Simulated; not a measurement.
# Se_N (−1) in a 72-atom cell of GaN (P6_3mc), part 2 of 2

One charge state (−1) of a substitutional impurity in GaN (P6_3mc), run in a cell of 72 host atoms with 1 N taken out and 1 Se put in.

Plane-wave PAW DFT, r2SCAN; relaxation and single points of a defect supercell at fixed charge in a uniform background.

So far: Starting point; Geometry, r2SCAN.

## 2. Geometry, r2SCAN (continued)

Level of this step: plane-wave PAW DFT, r2SCAN; relaxation of all atoms of a defect supercell at fixed charge in a uniform background; PAW set soft_1.

Relaxation path:

```csv
step,energy less that of the first step (eV),largest force component (eV/Å)
1,0.0000,13.2228
2,-6.7187,5.0296
3,-9.3547,1.0656
4,-9.6955,0.5570
5,-9.8568,0.6196
6,-9.9090,0.2114
7,-9.7744,0.5849
8,-9.9169,0.0501
9,-9.9174,0.0111
```

Relaxation step 7 was tried and not accepted.

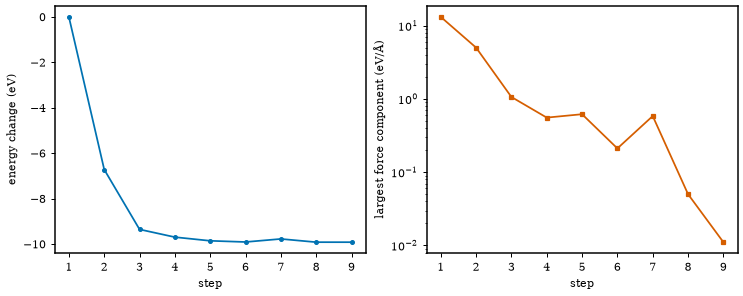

Energy and largest force along the relaxation.

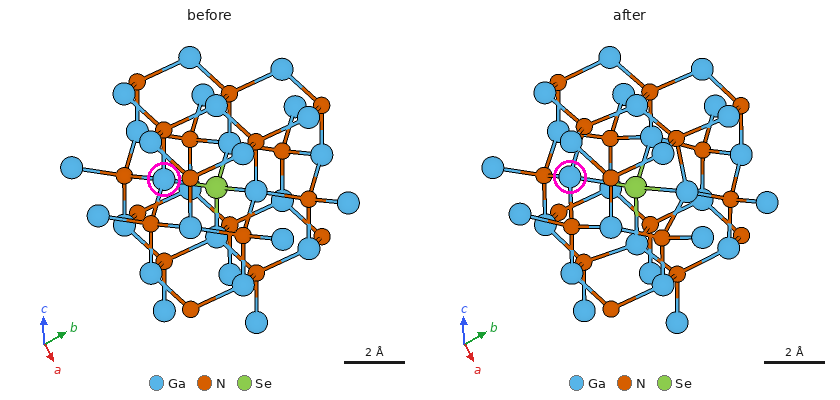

Before and after: the atoms that start within 5 Å of the centre. Ga26, which moves most, is ringed if it is among them.

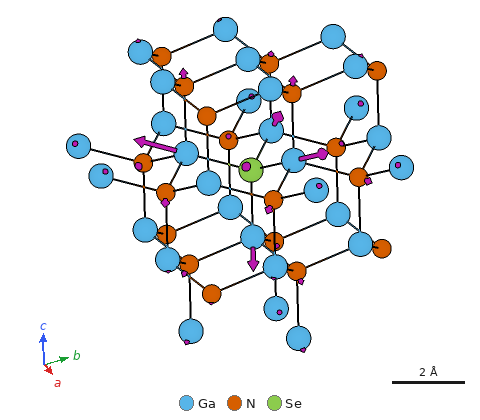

Displacements in the relaxation from the typed sites near the centre, exaggerated, the mean shift taken out; the longest in the cell stands for 0.55 Å.

The atoms that moved most (Å, from the sites as typed, ahead of the random displacement, the mean shift of all atoms taken out):

```csv
atom,dx,dy,dz,length
Ga26,-0.008,-0.517,0.183,0.548
Ga58,0.435,0.262,0.178,0.538
Ga33,0.010,-0.006,-0.306,0.306
Ga34,-0.218,0.125,0.099,0.270
Se35,0.105,-0.065,0.067,0.140
N32,-0.013,-0.003,0.132,0.133
N64,-0.002,0.015,0.128,0.129
N27,0.089,-0.027,-0.079,0.122
```

The largest force component ends at 0.0111 eV/Å, within the tolerance of 0.02 eV/Å. The energy fell by 9.92 eV, counted from the randomly displaced start.

Neighbours of Se35 at the end:

```csv
atom,distance (Å)
Ga34,2.312
Ga33,2.328
Ga58,2.409
Ga26,2.414
N27,3.146
N59,3.148
Ga37,3.177
N32,3.198
N64,3.200
N3,3.255
```

## 3. Levels and charges at this geometry

The relaxed structure is kept and the sampling changed to a 2×2×2 shifted mesh. This run also reports how far each state near the gap is spread, and the spin density at the nuclei.

The sampling is now a 2×2×2 shifted mesh.

The input, qm1_M2.point/input.yaml:

```yaml
crystal:
  checkpoint: "../qm1_M2.relax.run"
  host: checkpoint
total_charge: -1
basis:
  ecutwfc: 500
  xc_grid: 2
hamiltonian:
  xc: r2scan
  pseudopotentials: { kind: paw, paw: { folder: soft_1 } }
kpoints:
  mp_grid: { grid: [2, 2, 2], shift: [0.5, 0.5, 0.5] }
magnetization:
  spin_polarized: true
  initial_magnetization: 2
  spin_locking: { lock_magnetization: hard }
scf:
  occupations: { method: fermi_dirac, width: 0.01 }
  max_iter: 100
output:
  forces: true
  eigenvalues: true
  charged_corrections:
    epsilon: [5.83, 5.83, 6.02]
    static_epsilon: [10.1, 10.1, 11.19]
    defect_position: [0.555556, 0.444444, 0.437947]
  eigenstates: { localisation: true }
  populations: true
  efg: {}
checkpoint:
  read: "../qm1_M2.relax.run"
  write: "../qm1_M2.point.run"
  compress: false
  write_wavefunctions: false
  write_every: 100000
```

Run with:

```console
> dft run input.yaml --threads 8 --pin off --max-ram 15073MiB --backend cpu --events-out ev --progress --plain --runs-dir out
```

Numbers of over 12 decimals in the logs are rounded to 6 here.

The program printed:

```text
[...]
crystal.checkpoint: the structure is that of <dir>, a `relax` run, at its step 9: its result, under r2scan at a charge of -1 e; 72 atoms read, 0 with a starting moment; crystal.structure_sha256 for this input is
[...]
Crystal: 72 atoms, lattice volume = 818.845 Å³
Basis set: ecut = 500 eV, 20899 PW (Γ), exchange–correlation on 144×144×160 points (8 copies of the dense FFT grid, shifted against one another)
Bands: 403, of which v1, the nominal top of the filled ones, is band 330 counted from 1 (329 counted from 0)
Symmetry: 1 space group operations
[...]
k-points: 4 of 8 (time reversal used)
[...]
Stability of the state it starts from, as read at its close in the collinear treatment: not read, because the mixer in use, unlike msr1, does not test its closes by its own steps (another_mixer); its run was given moments
Starting moments: Σ|m| = 2 μB on 72 of 72 sites; this step starts from the density that it was given
[...]
SCF iter  12: F=-155425.273549 eV  HF=-155425.273549 eV  |F-HF|=2.62e-10  |Δ(HF+E_count)|=  7.57e-10  Δρ=7.47e-7 (↑7.47e-7 ↓7.31e-7)  dr2=9.40e-9  dr2_τ=7.27e-11  dr2_m=3.07e-10  M=2.000 μB ∫|m|=2.212 μB  ethr=4.43e-12  ⟨swp⟩=3.0  Hψ=6602  notcnv=0
SCF 1 converged in 12 iterations: F = -155425.273549 eV  dr2 = 9.40e-9
[...]
this state was not tested for a lower state beside it, because the mixer in use, unlike msr1, does not test its closes by its own steps (another_mixer; see scf.mixing.algorithm and scf.lower_state_search)
SCF converged after 12 iterations
Magnetization: 2.0000 μB (331.0000 up, 329.0000 down)
Absolute magnetization: 2.2000 μB (∫|ρ↑−ρ↓|, with the PAW one-centre terms)
[...]
Per-site moments (μB) at R_I (Å): [(0.0030897, 0.792002), (0.00344851, 0.789989), (0.070968, 0.789989), [... 69 left out ...]
Free energy (F): -155425.273549 eV
[...]
Internal energy: -155425.273549 eV  (E = F + TS)
E sigma→0 (E₀):  -155425.273549 eV
Entropy (-TS):   -0.000000 eV (-0.000 meV/atom)
Fermi energy:    13.073619 (↑ 13.347606, ↓ 11.395011) eV
[...]
--- Forces (eV/Å), atoms counted from 1 ---
  atom   1  Ga    -0.01592895     0.00708507    -0.00601416
  atom   2  Ga     0.01308972    -0.00180830     0.01158759
  atom   3  N      0.00688867    -0.00841298    -0.00106909
  [... 7 atoms left out ...]
  atom  11  N      0.00360114     0.02097496     0.00593135
  [... 14 atoms left out ...]
  atom  26  Ga     0.02799217     0.05569418     0.01416654
  [... 6 atoms left out ...]
  atom  33  Ga    -0.01102695     0.00935139    -0.00237030
  atom  34  Ga     0.00038648    -0.00136826     0.00838855
  atom  35  Se     0.01450064    -0.00355433     0.01026102
  atom  36  N     -0.01233256     0.00124225    -0.01747221
  atom  37  Ga    -0.02225114     0.01083260     0.02808658
  [... 5 atoms left out ...]
  atom  43  N     -0.02809223    -0.00737052    -0.00618357
  [... 14 atoms left out ...]
  atom  58  Ga    -0.04802181    -0.05269055     0.00809974
  [... 14 atoms left out ...]
  max |Σ_I F_I| component: 2.72e-3 eV/Å
--- PAW observables at the nuclei: V_zz in 10²¹ V/m², potentials from the cell's mean, atoms counted from 1 ---
  [... 4 lines on atoms farther from the defect left out ...]
  atom   3  N  V_zz =    -2.020094   η = 0.2800   by run symmetry: allowed
            electrostatic potential = -518.651470 V   contact ρ = 1413.201131 e/Å³   contact ρ_s (e/Å³): all electrons +1.523368, valence +1.550512
  [... 14 lines on atoms farther from the defect left out ...]
  atom  11  N  V_zz =    -1.345979   η = 0.7834   by run symmetry: allowed
[...]
atom  26  Ga V_zz =    +4.596905   η = 0.4522   by run symmetry: allowed
[...]
atom  33  Ga V_zz =    +9.196144   η = 0.0719   by run symmetry: allowed
[...]
atom  34  Ga V_zz =    +8.276690   η = 0.2118   by run symmetry: allowed
[...]
atom  35  Se V_zz =    -5.054090   η = 0.7400   by run symmetry: allowed
[...]
atom  36  N  V_zz =    +0.955190   η = 0.6282   by run symmetry: allowed
[...]
atom  37  Ga V_zz =    -3.015960   η = 0.9766   by run symmetry: allowed
[...]
atom  43  N  V_zz =    -1.351057   η = 0.7820   by run symmetry: allowed
[...]
atom  58  Ga V_zz =    +4.994657   η = 0.4101   by run symmetry: allowed
[...]
F Makov-Payne    = n/a  (the rows are of the electrons' constant alone; dft place-levels tells what screens the charge)
[...]
--- Band table (eV; the first three rows and the last of 8) ---
[...]
[... further k-points left out ...]
--- Löwdin populations: 72 sites ---
  site symbol       q [e]    m [muB]
     0     Ga     12.1579     0.0121
     1     Ga     12.1556     0.0139
     2      N      5.8336     0.0909
  [... 7 atoms left out ...]
    10      N      5.8263     0.0077
  [... 14 atoms left out ...]
    25     Ga     12.4201     0.2465
  [... 6 atoms left out ...]
    32     Ga     12.2769     0.0054
    33     Ga     12.2848     0.0053
    34     Se     16.0394    -0.0077
    35      N      5.8283     0.0059
    36     Ga     12.1836     0.0441
  [... 5 atoms left out ...]
    42      N      5.8264     0.0083
  [... 14 atoms left out ...]
    57     Ga     12.4134     0.2346
  [... 14 atoms left out ...]
  spilling = 0.001832 (of n_electrons = 660.000000)
```

Elapsed: 3.4 min, on 8 threads of Arm Neoverse V2, shared host; peak memory 10 GiB.

Reading the cycles: dr2 is the Hartree energy of the density residual (eV), the measure of convergence; HF is the Harris–Foulkes estimate of the energy, which meets the free energy F at convergence.

Under r2SCAN at a 2×2×2 shifted mesh the largest force component on this structure is 0.15 eV/Å, so it isn't at rest in these settings.

States next to the filling edge at the first k-point, on the run's own zero (eigenstates.tsv). The participation number counts the atoms that a state is spread over, of 72; bands count from 0.

```csv
spin,band,energy (eV),occupation,participation,largest share on,share
down,323,9.087,1.00,40.2,N47,0.04
down,324,9.177,1.00,42.1,Se35,0.05
down,325,9.229,1.00,38.7,Se35,0.06
down,326,9.307,1.00,26.1,Se35,0.10
down,327,9.433,1.00,40.7,Se35,0.07
down,328,9.560,1.00,23.1,Se35,0.11
down,329,13.532,0.00,64.1,Ga58,0.03
down,330,14.041,0.00,30.4,Ga26,0.10
down,331,14.366,0.00,61.5,N55,0.03
down,332,14.457,0.00,59.5,Ga58,0.04
down,333,14.544,0.00,63.9,Se35,0.03
up,325,9.185,1.00,37.6,Se35,0.07
up,326,9.248,1.00,28.3,Se35,0.09
up,327,9.390,1.00,41.1,Se35,0.07
up,328,9.507,1.00,24.0,Se35,0.11
up,329,12.948,1.00,23.0,Ga26,0.13
up,330,13.074,1.00,19.5,Ga58,0.14
up,331,13.989,0.00,62.8,Ga58,0.04
up,332,14.358,0.00,58.9,Ga34,0.03
up,333,14.480,0.00,62.6,Ga18,0.03
up,334,14.637,0.00,61.5,N71,0.03
up,335,14.729,0.00,59.4,Ga34,0.03
```

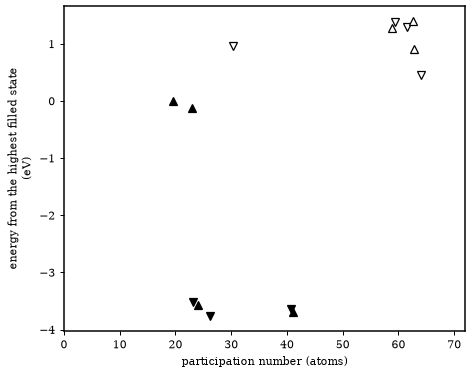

States next to the filling edge at the first k-point: energy against spread. Filled marks are occupied, open marks empty; triangles up and down are the spins.

Under r2SCAN at the first k-point of a 2×2×2 shifted mesh, the highest filled state is spin up, spread over 19 of 72 atoms, and the lowest empty one, 0.46 eV above it, is spin down, spread over 64 of 72 atoms.

Löwdin populations of the atoms near the centre, and their excess over far atoms of the same element, which can also hold differences between inequivalent host sites (the log counts sites from 0):

```csv
atom,distance from the centre (Å),electrons,excess
Se35,0.14,16.039,-
Ga34,2.21,12.285,0.115
Ga33,2.26,12.277,0.107
Ga26,2.49,12.420,0.250
Ga58,2.49,12.413,0.244
N36,3.22,5.828,-0.002
N11,3.23,5.826,-0.004
N43,3.24,5.826,-0.004
```

The largest moments in the atoms' spheres: N19 0.08, N27 0.08, N59 0.08, N3 0.07, N67 0.07, N32 0.06 μB.

Isotropic hyperfine couplings from the contact spin densities (Fermi contact term with core polarisation, no dipolar part), the largest:

```csv
atom,isotope,distance from the centre (Å),contact spin density (e/Å³),A (MHz)
Ga26,69Ga,2.49,7.61,606.2
Ga58,69Ga,2.49,7.24,577.2
Ga37,69Ga,3.24,2.39,190.4
Ga13,69Ga,4.56,1.04,83.0
Ga45,69Ga,4.56,1.01,80.6
Ga57,69Ga,3.77,0.846,67.5
Ga25,69Ga,3.76,0.806,64.2
Ga65,69Ga,3.76,0.800,63.8
Ga66,69Ga,3.74,0.753,60.0
Ga5,69Ga,4.57,0.748,59.6
```

## 4. Results

```
charge                                                                 : −1
total moment                                                           : 2.00 μB, locked in the input
energy over the lowest state of this charge, uncorrected               : 0.55 eV
energy gained in the first finished relaxation of this state as set up : 9.92 eV, from the randomly displaced start
largest displacement from the ideal sites                              : 0.55 Å
neighbours of Se35                                                     : Ga 2.31, Ga 2.33, Ga 2.41, Ga 2.41, N 3.15, N 3.15, Ga 3.18, N 3.20, N 3.20 Å
move of Se35 off its site                                              : 0.14 Å
highest filled state at the first k-point                              : spin up, spread over 19 of 72 atoms
lowest empty state at the first k-point                                : 0.46 eV above it, spin down, spread over 64 of 72 atoms
```

In words: At charge −1 the cell relaxes by 9.92 eV from its start (a figure that depends in part on that start) in its first finished relaxation; after the last one (r2SCAN) atoms stand up to 0.55 Å from the ideal sites; at the first k-point the highest filled state is spread over 19 of 72 atoms and the lowest empty one lies 0.46 eV above it. Another run of this charge, with another spin or start, lies 0.55 eV lower under r2SCAN at a 2×2×2 shifted mesh, so this is not the ground state. The energy fell by 9.917 eV from the randomly displaced start; against the sites as typed, Ga26 ends farthest off, by 0.55 Å, once the mean shift is taken out. Under r2SCAN the spin or a carrier reads as spread out; as far as it is, those hyperfine couplings shrink as the cell grows and aren't those of a centre alone. Limits: r2SCAN makes the gap too small and tends to spread out bound carriers; force components of up to 0.15 eV/Å remain in a run at the final settings.

[Logs are printed without paths, hosts, clocks, repeated set-up lines and the standing remarks that a program may print on its own settings, such as how far it seeks lower states.]

[Hosts, paths, dates, database ids (printed as entryN), source tags and the programs' standing remarks are cut or masked in the printed files.]

[A defect's name tells the site on which it was built; relaxed atoms can leave that site.]

[For some hosts the program warned that the k-mesh of the response run may be too coarse for force constants and the static dielectric constant; such warnings are not shown here.]
